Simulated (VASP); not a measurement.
# CaF2 (Fluorite): F into a neighbouring F vacancy, part 6 of 6

How hard is this move in CaF2 (Fluorite): F into a neighbouring F vacancy? Both ends are relaxed first, then a band of images between them. The start is a cell from a database of measured crystal structures.

VASP 6.6.1; PBEsol; plane waves and PAW (Ca_pv, F).

So far. Step 3 (Relax the start): The run ended after 12 ionic steps, 1.248 eV below its first step, once the forces on the free atoms met EDIFFG = -0.05. Step 4 (Relax the end): The run ended after 12 ionic steps, 1.326 eV below its first step, once the forces on the free atoms met EDIFFG = -0.05.

**5. Nudged elastic band (continued)**

Parts of OUTCAR (step 5):

```text
NELECT = 256

 ion  position               nearest neighbor table
   1  0.001  0.001  0.000-  24 2.32  23 2.32  26 2.33  17 2.34  20 2.34  21 2.35  30 2.45  27 2.46
                             2 3.76   7 3.80   3 3.80   4 3.80   8 3.82   5 3.82  10 3.83  10 3.83
   2  0.001  0.001  0.328-  22 2.26  24 2.29  15 2.31  21 2.31  18 2.31  31 2.45  28 2.45  25 2.91
                             1 3.76   7 3.77   4 3.77   8 3.79   5 3.79  11 3.83  11 3.83   6 3.85
   3  0.998  0.998  0.672-  26 2.31  32 2.31  29 2.31  16 2.32  19 2.32  22 2.37  23 2.44  25 2.91
                             1 3.80   6 3.82   9 3.82   7 3.82   4 3.82  12 3.83  12 3.83   9 3.84
   4  0.999  0.496  0.002-  23 2.32  24 2.32  14 2.35  29 2.35  20 2.35  18 2.37  27 2.45  33 2.46
                             2 3.77   1 3.80   7 3.80  12 3.81   3 3.82   5 3.82  10 3.83  11 3.83
   5  0.984  0.508  0.336-  25 2.07  34 2.26  28 2.27  21 2.29  27 2.29  18 2.29  19 2.30   8 3.65
                            11 3.69   2 3.79  12 3.79   6 3.80   1 3.82   4 3.82   2 3.87   3 3.88
   6  0.004  0.499  0.664-  13 2.32  35 2.33  20 2.34  26 2.35  29 2.36  19 2.38  28 2.42  22 2.42
                            10 3.75  11 3.78   9 3.79  12 3.80   5 3.80   3 3.82   1 3.83   3 3.84
   7  0.496  0.999  0.002-  23 2.32  24 2.32  17 2.35  32 2.35  14 2.35  15 2.37  30 2.46  33 2.46
                             2 3.77   1 3.80   4 3.80  12 3.81   3 3.82   8 3.83  10 3.83  11 3.83
   8  0.508  0.985  0.336-  25 2.07  34 2.26  31 2.27  21 2.29  30 2.29  15 2.29  16 2.30   5 3.65
                            11 3.69  12 3.79   2 3.79   9 3.80   1 3.82   7 3.83   2 3.87   3 3.88
   9  0.499  0.004  0.664-  13 2.32  35 2.33  17 2.35  26 2.35  32 2.35  16 2.38  31 2.42  22 2.42
                            10 3.75  11 3.78   6 3.79   8 3.80  12 3.80   3 3.82   1 3.83   3 3.84
  10  0.507  0.507  0.986-  27 2.30  30 2.30  35 2.30  33 2.31  17 2.31  20 2.31  14 2.31  12 3.70
                             6 3.75   9 3.75   7 3.83   4 3.83   1 3.83   1 3.83   4 3.83   7 3.84
  11  0.503  0.503  0.339-  34 2.26  33 2.27  28 2.28  31 2.28  13 2.31  15 2.35  18 2.35   5 3.69
                             8 3.69  12 3.76   9 3.78   6 3.78   2 3.83   2 3.83   7 3.83   4 3.83
  12  0.496  0.497  0.670-  14 2.30  13 2.32  35 2.34  34 2.34  29 2.36  32 2.36  16 2.38  19 2.38
                            10 3.70  11 3.76   8 3.79   5 3.79   6 3.80   9 3.80   4 3.81   7 3.81
  13  0.375  0.375  0.585-  11 2.31   6 2.32   9 2.32  12 2.32
[...]
34  0.623  0.623  0.421-   5 2.26   8 2.26  11 2.26  12 2.34
  35  0.631  0.631  0.740-  10 2.30   9 2.33   6 2.33  12 2.34

  tangential force (eV/A)        -0.399332
  left and right image   0.614665  0.613394 A

  tangential force (eV/A)        -0.392901
  left and right image   0.617836  0.615949 A

 E-fermi :  -0.5414

 k-point     1 :       0.0000    0.0000    0.0000
  band No.  band energies     occupation
    ...
    124      -1.0721      2.00000
    125      -1.0637      2.00000
    126      -1.0286      2.00000
    127      -0.9698      2.00000
    128      -0.8353      2.00000
    129       5.9849      0.00000
    130       7.2855      0.00000
    131       7.4418      0.00000
    132       7.4520      0.00000
    133       7.5248      0.00000
    ...

 POSITION                                       TOTAL-FORCE (eV/Angst)
 -----------------------------------------------------------------------------------
     -0.00125     -0.00303      0.02949         0.013120      0.012718      0.003461
      2.66585      2.66469      0.04975         0.021617      0.020840      0.050530
     10.88013     10.87777     10.80512        -0.029288     -0.028566      0.054283
      2.71230      5.43300      8.09689        -0.002092     -0.018005      0.013654
      5.52081      8.02521      8.10587        -0.011218      0.024640     -0.012308
      8.09079      5.40376      2.73069         0.004123     -0.001278      0.010725
      5.43494      2.71052      8.09704        -0.019170     -0.002653      0.012939
      8.02653      5.51952      8.10599         0.025907     -0.012350     -0.012618
      5.40614      8.08839      2.73052        -0.002511      0.004816      0.011118
     10.72651     10.72467      5.51290        -0.005904     -0.006349     -0.002651
      5.49127      5.48999      5.44560         0.007115      0.006594      0.028409
      8.13516      8.13273      5.37190         0.000802      0.001844      0.017691
      6.78696      6.78461      4.05119        -0.004790     -0.004263      0.026205
      9.46300      9.46142      4.06532         0.001822      0.000339      0.013403
      6.80248      4.08930      6.75347        -0.035337      0.003359      0.036181
      9.46466      6.73615      6.73046         0.009498      0.015294      0.020168
     12.15871      9.45958      6.79336         0.001926     -0.012419      0.002854
      4.09057      6.80109      6.75307         0.003900     -0.035047      0.037613
      6.73853      9.46291      6.73049         0.014795      0.008257      0.021391
      9.46160     12.15680      6.79339        -0.013253      0.001220      0.002853
      6.76579      6.76451      9.52847         0.014243      0.013902     -0.022947
      9.43161      9.42992      9.67238        -0.008022     -0.008369     -0.004281
     12.24933     12.24719      9.39235         0.014497      0.015023     -0.003616
      1.34389      1.34221      1.37114         0.016417      0.016196      0.016584
[...]
-----------------------------------------------------------------------------------
    total drift:                                0.006688      0.005680     -0.026316

  FREE ENERGIE OF THE ION-ELECTRON SYSTEM (eV)
  ---------------------------------------------------
  free  energy   TOTEN  =      -212.2236099391 eV

  energy  without entropy=     -212.2236099391  energy(sigma->0) =     -212.22360994

  tangential force (eV/A)        -0.388982
  left and right image   0.621457  0.619134 A

[... 6 parts as in an earlier step ...]

[... 5 further parts left out ...]
```

The path, image by image:

| image | path (A) | energy (eV) | F25: x, y, z (Å) |
| --- | --- | --- | --- |
| 0 | 0.000 | 0.0000 | 4.063, 4.063, 1.580 |
| 1 | 0.621 | 0.1787 | 4.057, 4.056, 2.122 |
| 2 | 1.241 | 0.3312 | 4.061, 4.059, 2.704 |
| 3 | 1.860 | 0.1778 | 4.066, 4.064, 3.285 |
| 4 | 2.481 | 0.0003 | 4.059, 4.059, 3.826 |

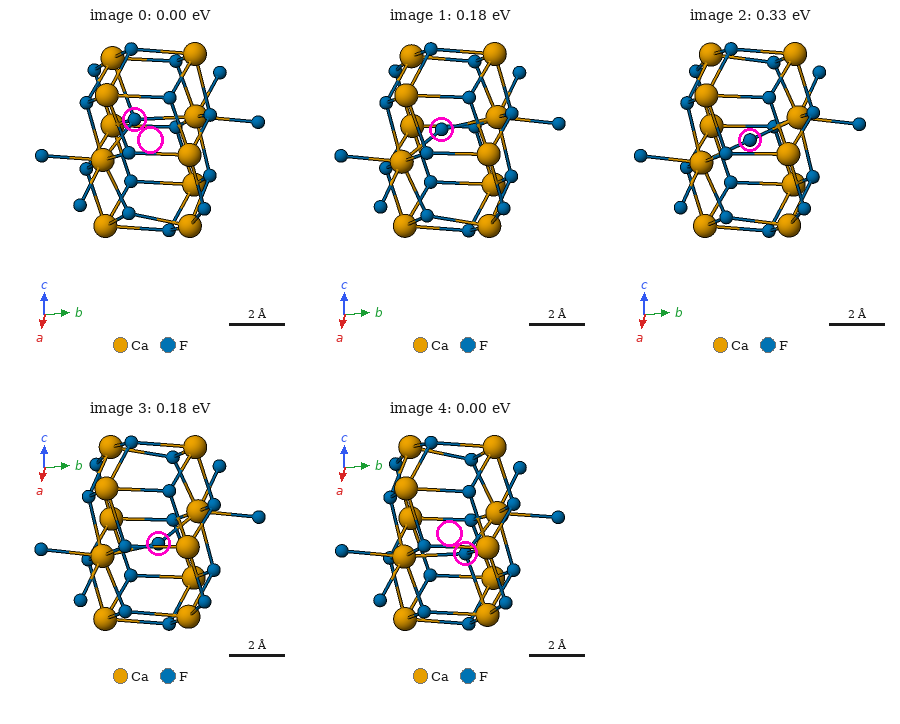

Images along the path; F25 is ringed. A ring with no atom in it marks the empty centre.

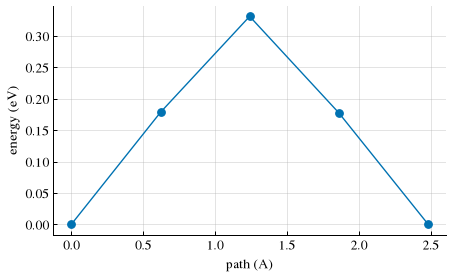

Energy along the path.

This step gave:

* electronic cycles: 77
* path length: 2.481 Å
* barrier: 0.3312 eV
* barrier in the reverse direction: 0.3308 eV
* barrier from a spline through the images: 0.3312 eV
* reaction energy: 3.31e-4 eV

What the program prints for this run, and its count of cycles, belong to image 1; the force that counts for the threshold is the band's, across the path.

**6. Results**

```json
{
  "hop": "F into a neighbouring F vacancy",
  "barrier": "0.331 eV",
  "barrier in the reverse direction": "0.331 eV",
  "barrier from a spline through the images": "0.331 eV",
  "reaction energy": "3.3e-4 eV",
  "path length": "2.48 Å"
}
```

The barrier is 0.33 eV forwards and 0.33 eV backwards. With an attempt frequency of 10¹³ per second, taken as a typical value, this barrier gives about 10^7 hops a second at 300 K. Both ends are alike and an image sits at the midpoint, which is the saddle if the path is symmetric. The band met its force threshold after 9 steps. Cell and mesh are small and were not tested. The band started on a straight line, so other routes may lie lower.

Wall times in the study that this comes from, which may hold more runs than are used here (VASP, PBEsol), all on 6 MPI ranks of AMD EPYC 9R14 (Zen 4), shared host:

| run | formula | atoms | charge | k-mesh | cutoff | runs | wall time |
| --- | --- | --- | --- | --- | --- | --- | --- |
| cell relaxation | CaF2 | 3 | 0 | 6×6×6 | 520 eV | 1 | 10 s |
| relaxation of atoms | Ca12F23 | 35 | +1 | 2×2×1 | 400 eV | 2 | 5.3 min each |
| nudged elastic band | Ca12F23 | 35 | +1 | 2×2×1 | 400 eV | 1 | 9.3 min |

[Lines on the potential files, build, host, timing and source positions are cut from VASP's logs without a mark.]

[Logs are printed without paths, hosts, clocks, repeated set-up lines and the standing remarks that a program may print on its own settings, such as how far it seeks lower states.]

[Hosts, paths, dates, database ids (printed as entryN), source tags and the programs' standing remarks are cut or masked in the printed files.]

[Runs that stopped without an error message from VASP are left out.]
